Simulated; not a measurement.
# Quasiparticle gap of In2S3 (Imm2), part 2 of 2

Aim: the quasiparticle gap of In2S3 (Imm2), starting from LDA.

LDA, then G0W0 on it, plane waves, PAW. Known limits of the many-body steps: finite bands, screening cutoff and k mesh; no spin-orbit coupling in G0W0; d shells not analysed.

So far. Step 2 (The LDA band structure): Over mesh and path the gap is 0.620 eV, from k = (0.500, -0.500, 0.500) to k = Γ. The least direct gap found is 0.690 eV, at k = Γ.

## Step 3: G0W0 on the 6×6×6 mesh

G0W0 replaces the xc potential by a self-energy built once from the orbitals of the start. Levels are corrected in the window of bands that the input names, at points of the mesh.

This step: G0W0 on LDA, plane waves, PAW; PAW set soft_1.

Input file input.yaml:

```yaml
crystal:
  lattice:
    - [-1.984383, 6.04316297, 2.79250246]
    - [1.984383, -6.04316297, 2.79250246]
    - [1.984383, 6.04316297, -2.79250246]
  atoms:
    - { symbol: In, position: [0.8347406, 0.99162093, 0.84311967] }
    - { symbol: In, position: [0.14850126, 0.99162093, 0.15688033] }
    - { symbol: S, position: [0.10597994, 0.76854349, 0.33743646] }
    - { symbol: S, position: [0.43110704, 0.76854349, 0.66256354] }
    - { symbol: S, position: [0.72967216, 0.72967216, 0.0] }
kpoints:
  mp_grid: { grid: [6, 6, 6] }
hamiltonian:
  xc: lda
  pseudopotentials: { kind: paw, paw: { folder: soft_1 }, xc_functional: pbe }
scf:
  occupations: { method: fixed }
gw:
  n_empty_bands: 1060
  ecut_chi: 230.0
  qp_bands: [v2, c2]
  qp_kpoints: band_edges
  screening: { model: contour_deformation }
```

Launch:

```
> dft run input.yaml --threads 2 --pin off --max-ram 73728MiB --backend cuda --events-out ev --progress --plain --runs-dir out --devices 1 --max-vram 13GiB
```

Numbers of over 12 decimals in the logs are rounded to 6 here.

The program printed:

```text
GPUs: using 1 of 1 available (devices: 1).
[...]
GPU FFT provider: cuFFT
GPU libraries: cuBLAS 13.8.2, cuFFT 12.4.0, cuSOLVER 12.3.4
Crystal: 5 atoms, lattice volume = 133.950 Å³
Basis set: ecut = 420 eV, 2627 PW (Γ)
Bands: 27, of which v1, the nominal top of the filled ones, is band 22 counted from 1 (21 counted from 0)
Symmetry: 4 space group operations
[...]
k-points: 46 of 216 (time reversal used)
[...]
GPU buffer pool allocated for 110592 grid points (all kernels)
[...]
SCF iter   1: F=—  HF=-13525.879566 eV  |F-HF|=—  |Δ(HF+E_count)|=         —  Δρ=2.79e-2  dr2=1.13e0  ethr=3.10e-3  ⟨swp⟩=5.9  Hψ=5549  notcnv=0  defer=123
[...]
SCF iter   9: F=-13525.488430 eV  HF=-13525.488430 eV  |F-HF|=5.85e-9  |Δ(HF+E_count)|=   1.21e-8  Δρ=2.73e-6  dr2=1.51e-8  ethr=2.27e-10  ⟨swp⟩=11.4  Hψ=5915  notcnv=0
SCF 1 converged in 9 iterations: F = -13525.488430 eV  dr2 = 1.51e-8
[...]
NSCF: frozen V_eff on 46 k-points, pencils in batches of 32, up to order 108
the band table was solved once the SCF had ended and its energy, with any forces and stress, was formed, with the checks that follow a solve (5881 applications of the Hamiltonian). They found nothing against the state; the energy, forces and stress were not computed again (output.eigenvalues in the input reference)
[...]
NSCF: frozen V_eff on 46 k-points
G₀W₀ screening: q 1/46
[... further progress lines ...]
[...]
SCF converged after 9 iterations
Free energy (F): -13525.488430 eV
[...]
Internal energy: -13525.488430 eV  (E = F + TS)
E sigma→0 (E₀):  -13525.488430 eV
Fermi energy:    5.032528 eV
[...]
--- Band table (eV; the first three rows and the last of 46) ---
  k-point 0: bands = [... 18 lower, 3.1898, 4.1635, 4.2479, 4.9626, 5.6522, 7.7774, 9.1356, 9.4173, ... 1 higher]
  k-point 1: bands = [... 18 lower, 2.6532, 3.9468, 3.9745, 4.3975, 6.6116, 8.4933, 9.1467, 9.3769, ... 1 higher]
  k-point 2: bands = [... 18 lower, 2.6734, 3.2910, 3.4634, 3.8965, 7.5080, 8.1423, 8.2283, 8.9396, ... 1 higher]
  k-point 45: bands = [... 18 lower, 3.2243, 3.2311, 3.4051, 5.0325, 6.9458, 7.2828, 7.3438, 9.4701, ... 1 higher]
--- G₀W₀: contour deformation, 8 samples at zero and on the imaginary axis and 2 off it, 216 q-points, 1060 empty bands' worth ---
  eigenvalues of the whole cell's RPA ε∞ on this k-mesh (on a slab, of 1 + 4πα/V) = 5.8571, 6.1325, 7.1455; static W/v taken at q = 0 is 0.153148
  gw.qp_kpoints: band_edges: 28 of 46 stored k-points solved, in 1 pass; an edge of the gap read off the rows below is read off those points alone
    valence top: of the k-points left out ik 28 came nearest to being solved in a further pass, in band 22 (counted from 1, as in the quasiparticle table): it holds the edge there only if its correction is more favourable than any solved in that band by at least 0.453 eV; those differ by 0.054 eV
    conduction bottom: of the k-points left out ik 1 came nearest to being solved in a further pass, in band 23 (counted from 1, as in the quasiparticle table): it holds the edge there only if its correction is more favourable than any solved in that band by at least 0.927 eV; those differ by 0.183 eV
    ik  band        ε_KS         Σx   Σc(E_QP)       V_xc       Z   E_QP_lin       E_QP  E_QP is
     0    21      4.2479   -18.5257     1.5978   -16.1662  0.7303     3.4986     3.4862  root
     0    22      4.9626   -18.3693     2.1084   -15.4170  0.7176     4.1211     4.1187  root
     0    23      5.6522   -10.0135    -3.4375   -13.7842  0.7722     5.9883     5.9853  root
     0    24      7.7774    -8.4559    -4.3750   -13.3159  0.7687     8.2734     8.2625  root
     3    21      3.2193   -17.5630     2.2872   -14.4744  0.7136     2.4204     2.4179  root
     3    22      3.6101   -17.1991     2.4705   -13.9260  0.6986     2.7981     2.8075  root
     3    23      7.5372    -6.4428    -3.8315   -10.6443  0.7871     7.9120     7.9072  root
     3    24      7.5493    -9.4727    -4.2518   -14.2294  0.7639     8.0661     8.0541  root
     4    21      3.9940   -18.5680     1.7937   -15.9932  0.7294     3.2230     3.2127  root
     4    22      4.5715   -17.9883     2.1007   -15.0646  0.7163     3.7496     3.7485  root
     4    23      6.6706   -10.6539    -3.7451   -14.7617  0.7603     7.0375     7.0332  root
     4    24      8.3104   -10.1568    -4.7007   -15.3891  0.7445     8.8582     8.8419  root
     8    21      3.9522   -18.3259     1.8176   -15.7316  0.7262     3.1847     3.1755  root
     8    22      4.5616   -17.9172     2.1712   -14.9164  0.7144     3.7315     3.7319  root
     8    23      6.8853   -10.8146    -3.8638   -15.0580  0.7568     7.2699     7.2649  root
     8    24      8.1615    -9.9937    -4.6019   -15.1173  0.7484     8.6980     8.6832  root
     9    21      4.0777   -18.5142     1.6908   -16.0564  0.7305     3.3221     3.3106  root
     9    22      4.9094   -18.2743     2.1663   -15.2611  0.7161     4.0638     4.0624  root
     9    23      6.2387   -10.8883    -3.4619   -14.6504  0.7627     6.5413     6.5389  root
     9    24      7.6662    -8.9110    -4.3670   -13.7639  0.7658     8.1631     8.1521  root
    10    21      3.7333   -18.2627     1.9769   -15.4908  0.7246     2.9458     2.9384  root
    10    22      4.3150   -18.0300     2.1871   -15.0126  0.7142     3.4846     3.4845  root
    10    23      6.9768    -9.7242    -4.0581   -14.2453  0.7659     7.4484     7.4398  root
    10    24      7.8119    -8.9092    -4.3025   -13.7099  0.7653     8.3219     8.3101  root
    13    21      3.7804   -18.1292     1.9015   -15.4518  0.7225     3.0127     3.0047  root
    13    22      4.5818   -17.9902     2.2258   -14.9264  0.7135     3.7425     3.7437  root
    13    23      7.2614   -10.6442    -4.1673   -15.2588  0.7540     7.7169     7.7086  root
    13    24      7.7263   -10.0828    -4.3956   -14.9756  0.7542     8.2356     8.2236  root
    14    21      3.7814   -18.1480     1.8185   -15.5630  0.7268     3.0248     3.0148  root
    14    22      4.8351   -18.1690     2.2580   -15.0584  0.7137     3.9819     3.9825  root
    14    23      6.8518   -10.6718    -3.9032   -14.9669  0.7585     7.2491     7.2438  root
    14    24      7.3012    -9.7387    -4.2173   -14.4179  0.7627     7.7722     7.7632  root
    15    21      3.7606   -18.2187     1.9142   -15.5229  0.7245     2.9870     2.9789  root
    15    22      4.6074   -18.0046     2.2089   -14.9587  0.7139     3.7697     3.7703  root
    15    23      7.1077   -10.6902    -4.0265   -15.1338  0.7550     7.5314     7.5248  root
    15    24      7.8318   -10.0337    -4.4619   -15.0060  0.7541     8.3555     8.3423  root
    16    21      3.6131   -18.1597     2.0166   -15.3488  0.7231     2.8259     2.8189  root
    16    22      4.1894   -17.9918     2.2217   -14.9381  0.7133     3.3567     3.3574  root
    16    23      6.9271    -9.5264    -4.0322   -14.0247  0.7688     7.4019     7.3932  root
    16    24      8.1473   -10.1544    -4.5300   -15.1945  0.7486     8.6712     8.6574  root
[...]
42    21      3.7328   -17.9586     1.8172   -15.3799  0.7242     2.9807     2.9712  root
    42    22      5.0143   -18.4506     2.1526   -15.4446  0.7171     4.1626     4.1610  root
    42    23      6.6215   -10.6096    -3.8286   -14.8192  0.7610     7.0073     7.0024  root
    42    24      7.4609    -7.9582    -4.1669   -12.5702  0.7750     7.9141     7.9060  root
    43    21      3.4427   -17.7558     2.0000   -14.9853  0.7186     2.6793     2.6723  root
    43    22      4.6211   -17.9884     2.2705   -14.8709  0.7125     3.7714     3.7740  root
    43    23      7.3018   -10.6855    -4.1653   -15.2887  0.7525     7.7475     7.7397  root
    43    24      7.6219    -8.7065    -4.1683   -13.3420  0.7683     8.0985     8.0890  root
    45    21      3.4051   -18.6442     1.6949   -16.2087  0.7353     2.6777     2.6645  root
    45    22      5.0325   -18.4810     2.1667   -15.4578  0.7169     4.1774     4.1759  root
    45    23      6.9458   -10.6003    -4.0895   -15.1227  0.7571     7.3861     7.3787  root
    45    24      7.2828    -7.0582    -3.9859   -11.4543  0.7837     7.6993     7.6930  root
```

Elapsed: 22 min, on 1 × NVIDIA H100 80GB HBM3 (shared by 6 runs) with 2 threads of AMD EPYC 7R13 (Zen 3), shared host; peak memory 13 GiB.

This step gave:

```yaml
bands_summed: 1082
rpa_eps_infinity_on_this_mesh_eigenvalues: 5.857, 6.132, 7.145
plane_waves_in_the_screening_matrix: 1053
q_points_in_the_mesh: 216
g0w0_gap_over_the_corrected_points: 1.809 eV
k_of_the_valence_top: -0.5, -0.5, -0.5
k_of_the_conduction_bottom: 0, 0, 0
starting_gap_on_the_mesh: 0.6197 eV
z_at_the_valence_top: 0.7169
z_at_the_conduction_bottom: 0.7722
least_direct_g0w0_gap_over_the_corrected_points: 1.867 eV
```

Over 28 of 46 irreducible mesh points the G0W0 gap is 1.809 eV, from k = (-0.500, -0.500, -0.500) to k = Γ. The LDA gap of this run on the mesh is 0.620 eV. The two states that bound the G0W0 gap lie that far apart at the start, so the correction of the gap is 1.809 − 0.620 = +1.189 eV. The start of this run differs from the step before in mesh (8×8×8 and 6×6×6).

Labels follow the order of the start: v1 is the top filled band, c1 the lowest empty one; levels that stay degenerate share a row, the window can cut a multiplet, doubted levels are not marked in this list, bands outside the window were not corrected, and the list may be a part of the corrected levels. The levels before and after the correction (eV, zero at the valence-band top of each column):

|  | conduction bottom | valence top |
| --- | --- | --- |
| Kohn-Sham | 0.62 | 0.00 |
| G0W0 | 1.81 | 0.00 |

|  | level | occupation | energy (eV) |
| --- | --- | --- | --- |
| Kohn-Sham | Γ v2 | 2 | -0.785 |
| Kohn-Sham | Γ v1 | 2 | -0.070 |
| Kohn-Sham | Γ c1 | 0 | 0.620 |
| Kohn-Sham | Γ c2 | 0 | 2.745 |
| Kohn-Sham | (-0.5 -0.5 -0.5) v2 | 2 | -1.627 |
| Kohn-Sham | (-0.5 -0.5 -0.5) v1 | 2 | 0.000 |
| Kohn-Sham | (-0.5 -0.5 -0.5) c1 | 0 | 1.913 |
| Kohn-Sham | (-0.5 -0.5 -0.5) c2 | 0 | 2.250 |
| G0W0 | Γ v2 | 2 | -0.690 |
| G0W0 | Γ v1 | 2 | -0.057 |
| G0W0 | Γ c1 | 0 | 1.809 |
| G0W0 | Γ c2 | 0 | 4.087 |
| G0W0 | (-0.5 -0.5 -0.5) v2 | 2 | -1.511 |
| G0W0 | (-0.5 -0.5 -0.5) v1 | 2 | 0.000 |
| G0W0 | (-0.5 -0.5 -0.5) c1 | 0 | 3.203 |
| G0W0 | (-0.5 -0.5 -0.5) c2 | 0 | 3.517 |

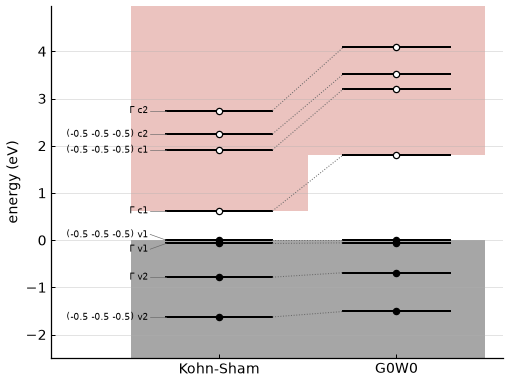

Levels before and after the correction. Shaded: valence and conduction bands. Filled marks are occupied levels, open marks empty ones.

The parts of the quasiparticle energy for the two states that bound the G0W0 gap, in eV on the run's own scale (QP = start + Σx + Σc − Vxc, with Σc at the quasiparticle energy):

| edge | k | band | start | Σx | Σc | Vxc | Z | QP |
| --- | --- | --- | --- | --- | --- | --- | --- | --- |
| valence top | (-0.500, -0.500, -0.500) | 22 | 5.032 | −18.481 | 2.167 | −15.458 | 0.717 | 4.176 |
| conduction bottom | Γ | 23 | 5.652 | −10.014 | −3.438 | −13.784 | 0.772 | 5.985 |

## Step 4: Spin-orbit coupling

This run has two-component orbitals with spin-orbit coupling.

This step: DFT, LDA with spin-orbit coupling, plane waves, PAW; PAW set soft_1.

Input file input.yaml:

```yaml
crystal:
  lattice:
    - [-1.984383, 6.04316297, 2.79250246]
    - [1.984383, -6.04316297, 2.79250246]
    - [1.984383, 6.04316297, -2.79250246]
  atoms:
    - { symbol: In, position: [0.8347406, 0.99162093, 0.84311967] }
    - { symbol: In, position: [0.14850126, 0.99162093, 0.15688033] }
    - { symbol: S, position: [0.10597994, 0.76854349, 0.33743646] }
    - { symbol: S, position: [0.43110704, 0.76854349, 0.66256354] }
    - { symbol: S, position: [0.72967216, 0.72967216, 0.0] }
kpoints:
  mp_grid: { grid: [8, 8, 8] }
  band_path:
    path:
      - [0.0, 0.0, 0.0]
      - [0.5, -0.5, 0.5]
      - [0.27695643, -0.27695643, 0.72304357]
      - [-0.27695643, 0.27695643, 0.27695643]
      - [0.30338245, 0.30338245, -0.30338245]
      - [0.69661755, -0.30338245, 0.30338245]
      - [0.0, 0.5, 0.0]
      - [0.25, 0.25, 0.25]
    npoints: 1
hamiltonian:
  xc: lda
  pseudopotentials: { kind: paw_fr, paw: { folder: soft_1 }, xc_functional: pbe }
scf:
  occupations: { method: fermi_dirac, width: 0.02 }
  n_extra_bands: 10
magnetization:
  noncollinear: true
  spin_orbit: true
output:
  eigenvalues: true
```

The program printed:

```text
[...]
GPUs: using 1 of 1 available (devices: 1).
[...]
non-collinear run that drives no moment, with spin-orbit: no starting moment large enough to seed its density (crystal.atoms[].spin), no starting occupations that ask for one, no magnetisation constraint and no magnetic field, so the semilocal B_xc is pinned to zero
[...]
GPU FFT provider: cuFFT
GPU libraries: cuBLAS 13.8.2, cuFFT 12.4.0, cuSOLVER 12.3.4
Crystal: 5 atoms, lattice volume = 133.950 Å³
Basis set: ecut = 420 eV, 2627 PW (Γ), FFT grids on a1+a2, a2+a3, a3
Bands: 54, of which v1, the nominal top of the filled ones, is band 44 counted from 1 (43 counted from 0)
Symmetry: 4 space group operations + 4 with time reversal
[...]
k-points: 95 of 512 (time reversal used)
Projection manifold: j_resolved (fully-relativistic pseudo-atomic orbitals)
[...]
GPU buffer pool allocated for 51840 grid points (all kernels)
[...]
SCF iter   1: F=—  HF=-13529.576264 eV  |F-HF|=—  |Δ(HF+E_count)|=         —  Δρ=2.81e-2  dr2=1.13e0  dr2_m=0.00e0 (ungated)  ethr=3.10e-3  |M|=0.00e0 ∫|m|=0.00e0 μB  |m|>n=0.0e0 m-floor=0.0e0 τ_xc=0.0e0  β_m=0.30  ⟨swp⟩=8.7  Hψ=28700  notcnv=0
[...]
spin=Noncollinear: Resta preconditioning applied to the charge; magnetization (m_x, m_y, m_z) channels mix plain (no charge-response kernel on spin).
SCF iter   2: F=—  HF=-13529.370626 eV  |F-HF|=—  |Δ(HF+E_count)|=   2.06e-1  Δρ=1.98e-2  dr2=5.55e-1  dr2_m=0.00e0 (ungated)  ethr=2.58e-3  |M|=0.00e0 ∫|m|=0.00e0 μB  |m|>n=0.0e0 m-floor=0.0e0 τ_xc=0.0e0  β_m=0.64  ⟨swp⟩=1.0  Hψ=5985  notcnv=0  defer=52
[...]
SCF iter   9: F=-13529.184218 eV  HF=-13529.184218 eV  |F-HF|=4.74e-9  |Δ(HF+E_count)|=   3.85e-8  Δρ=3.20e-6  dr2=1.94e-8  dr2_m=0.00e0 (ungated)  ethr=2.27e-10  |M|=0.00e0 ∫|m|=0.00e0 μB  |m|>n=0.0e0 m-floor=0.0e0 τ_xc=0.0e0  ⟨swp⟩=12.0  Hψ=19565  notcnv=0
SCF 1 converged in 9 iterations: F = -13529.184218 eV  dr2 = 1.94e-8
[...]
SCF converged after 9 iterations
Magnetization: |M| = 0.0000 μB,  M = (+0.0000, +0.0000, +0.0000) μB
Absolute magnetization: 0.0000 μB (∫|m|)
  site 0: m = (+0.0000, +0.0000, +0.0000) μB, |m| = 0.0000 μB  (R = 0.99 Å)
  site 1: m = (+0.0000, +0.0000, +0.0000) μB, |m| = 0.0000 μB  (R = 0.99 Å)
  site 2: m = (+0.0000, +0.0000, +0.0000) μB, |m| = 0.0000 μB  (R = 1.04 Å)
  site 3: m = (+0.0000, +0.0000, +0.0000) μB, |m| = 0.0000 μB  (R = 1.04 Å)
  site 4: m = (+0.0000, +0.0000, +0.0000) μB, |m| = 0.0000 μB  (R = 0.99 Å)
Free energy (F): -13529.184218 eV
[...]
Internal energy: -13529.184218 eV  (E = F + TS)
E sigma→0 (E₀):  -13529.184218 eV
Fermi energy:    5.355829 eV
[...]
--- Band table (eV; the first three rows and the last of 95) ---
  k-point 0: bands = [... 40 lower, 4.2537, 4.2537, 4.9606, 4.9606, 5.6524, 5.6524, 7.7745, 7.7745, ... 6 higher]
  k-point 1: bands = [... 40 lower, 4.0898, 4.0972, 4.5590, 4.5607, 6.3081, 6.3124, 8.2740, 8.2803, ... 6 higher]
  k-point 2: bands = [... 40 lower, 3.7159, 3.7493, 4.1124, 4.1252, 7.1465, 7.1476, 8.4831, 8.5170, ... 6 higher]
  k-point 94: bands = [... 40 lower, 3.4118, 3.4118, 5.0302, 5.0302, 6.9399, 6.9399, 7.2786, 7.2786, ... 6 higher]
```

Wall time 21 s (1 × NVIDIA H100 80GB HBM3 (shared by 6 runs) with 2 threads); peak memory 1 GiB.

Numbers from this step:

```yaml
gap: 0.6222 eV
valence_top_at: X
conduction_bottom_at: Γ
least_direct_gap: 0.6917 eV
```

Over mesh and listed points the gap is 0.622 eV, from k = (0.500, -0.500, 0.500) to k = Γ. The least direct gap found is 0.692 eV, at k = Γ. LDA+SOC against LDA: 0.622 − 0.620 = +0.002 eV, with the same mesh, set of files (read in its fully relativistic form for the spin-orbit run) and cutoff, and both edges at the same k points. The spin-orbit run sees mesh and listed points alone, so its gap is an upper bound: the coupling can move an edge off these points, the more so as this crystal has no centre of inversion, and the change over the zone, its sign included where it is small, is not known.

## Step 5: Side by side

Each gap is the least one over the points named; times are wall times on shared hosts, not benchmarks. A G0W0 time includes the run's own self-consistent start. Runs with listed points see these and the mesh alone, so an edge that moves elsewhere is missed. Rows marked * are further runs, not shown as steps, whose inputs differ from the G0W0 step on the same start in the columns given; solver thresholds can differ too. Rows marked ? have an edge level that the program doubts. Symmetry makes (0.500, -0.500, 0.500) and (-0.500, -0.500, -0.500) one point.

| level | mesh | files, cutoff | bands summed, screening | points | gap (eV) | valence top | conduction bottom | least direct gap (eV) | time |
| --- | --- | --- | --- | --- | --- | --- | --- | --- | --- |
| LDA | 8×8×8 | soft_1 PAW, 420 eV | - | mesh and path | 0.620 | (0.500, -0.500, 0.500) | Γ | 0.690 | 13 s |
| LDA+SOC | 8×8×8 | soft_1 PAW, 420 eV | - | mesh and listed points | 0.622 | (0.500, -0.500, 0.500) | Γ | 0.692 | 21 s |
| G0W0@LDA* | 6×6×6 | soft_1 PAW, 420 eV | 196, 69 eV | 28 of 46 irreducible mesh points | 1.757 | (-0.500, -0.500, -0.500) | Γ | 1.818 | 2 min |
| G0W0@LDA*? | 6×6×6 | soft_1 PAW, 420 eV | 515, 138 eV | 28 of 46 irreducible mesh points | 1.737 | (-0.500, -0.500, -0.500) | Γ | 1.800 | 7.5 min |
| G0W0@LDA | 6×6×6 | soft_1 PAW, 420 eV | 1082, 230 eV | 28 of 46 irreducible mesh points | 1.809 | (-0.500, -0.500, -0.500) | Γ | 1.867 | 22 min |
| G0W0@LDA*? | 4×4×4 | soft_1 PAW, 420 eV | 515, 138 eV | 10 of 18 irreducible mesh points | 1.666 | (-0.500, -0.500, -0.500) | Γ | 1.730 | 36 s |

## Step 6: Outcome

| Item | Value |
| --- | --- |
| LDA gap over mesh and path | 0.620 eV, from k = (0.500, -0.500, 0.500) to k = Γ |
| G0W0@LDA gap over 28 of 46 irreducible mesh points | 1.809 eV, from k = (-0.500, -0.500, -0.500) to k = Γ |
| LDA+SOC gap over mesh and listed points | 0.622 eV |
| GW settings | 6×6×6 mesh, 1060 empty bands, screening to 230 eV, PAW set soft_1 files |
| known limits | finite bands, screening cutoff and k mesh; no spin-orbit coupling in G0W0; d shells not analysed |

In words: Over 28 of 46 irreducible mesh points the G0W0 gap is 1.809 eV, from k = (-0.500, -0.500, -0.500) to k = Γ. The LDA gap of this run on the mesh is 0.620 eV. The two states that bound the G0W0 gap lie that far apart at the start, so the correction of the gap is 1.809 − 0.620 = +1.189 eV. The valence state moves by 4.176 − 5.032 = −0.856 eV and the conduction state by 5.985 − 5.652 = +0.333 eV, on the run's own scale; with 196 bands the edge states move by −0.375 and +0.763 eV, so the split between the edges depends on the bands and cutoff. Both edges that LDA shows over mesh and path lie at k points where levels were corrected. Levels at other points were not corrected, so a lower G0W0 gap elsewhere in the zone is not ruled out. From 196 bands and 69 eV to 1082 bands and 230 eV the gap moves by 1.809 − 1.757 = +0.052 eV (rung by rung 1.757, 1.737, 1.809 eV); bands and screening cutoff rise together, so their parts are not told apart. An edge row is in doubt in the run with 515 bands, so no limit is drawn and it is not known. With the 4×4×4 mesh in place of the 6×6×6 mesh and all else as in the G0W0@LDA row with 515 bands, the gap differs by 1.666 − 1.737 = −0.071 eV, and that of the start by 0.618 − 0.620 = −0.002 eV. The program doubts an edge level of G0W0@LDA with 515 bands (4×4×4, soft_1 PAW). The program doubts an edge level of G0W0@LDA with 515 bands (6×6×6, soft_1 PAW). LDA+SOC against LDA: 0.622 − 0.620 = +0.002 eV, with the same mesh, set of files (read in its fully relativistic form for the spin-orbit run) and cutoff, and both edges at the same k points. The spin-orbit run sees mesh and listed points alone, so its gap is an upper bound: the coupling can move an edge off these points, the more so as this crystal has no centre of inversion, and the change over the zone, its sign included where it is small, is not known. What spin-orbit coupling does to the G0W0 levels was not computed, so no sum with the G0W0 gap is formed. The G0W0 runs are scalar-relativistic. One-shot GW is known to converge slowly in bands for compounds with shallow d shells. The cell holds In; the filling of the d shell and its place against the gap were not analysed here. G0W0 is shown with one set of atomic data (soft_1 PAW), so the error from the files is not known here.

[Paths, hosts, dates, memory and timing lines, banners, echoed tables and standing remarks are left out of the program output.]

[Logs are printed without paths, hosts, clocks, repeated set-up lines and the standing remarks that a program may print on its own settings, such as how far it seeks lower states.]

[Runs of the session that timed out or met a known fault of the program may be left out.]

[Cells called generated may have been cut or substituted from an entry of the Crystallography Open Database or the Materials Project.]

[Hosts, paths, dates, database ids (printed as entryN), source tags and the programs' standing remarks are cut or masked in the printed files.]

[Where an RPA ε∞ is given, it is that of the G0W0 mesh and is not shown converged in it. Names of k-points follow the symmetry that the program found, which can be lower than the space group named. Band edges on a path are those of the sampled points; other points can move an edge, and change direct to indirect where valleys lie close.]

[Hybrid gaps are those of their k-mesh and are not shown converged in it.]
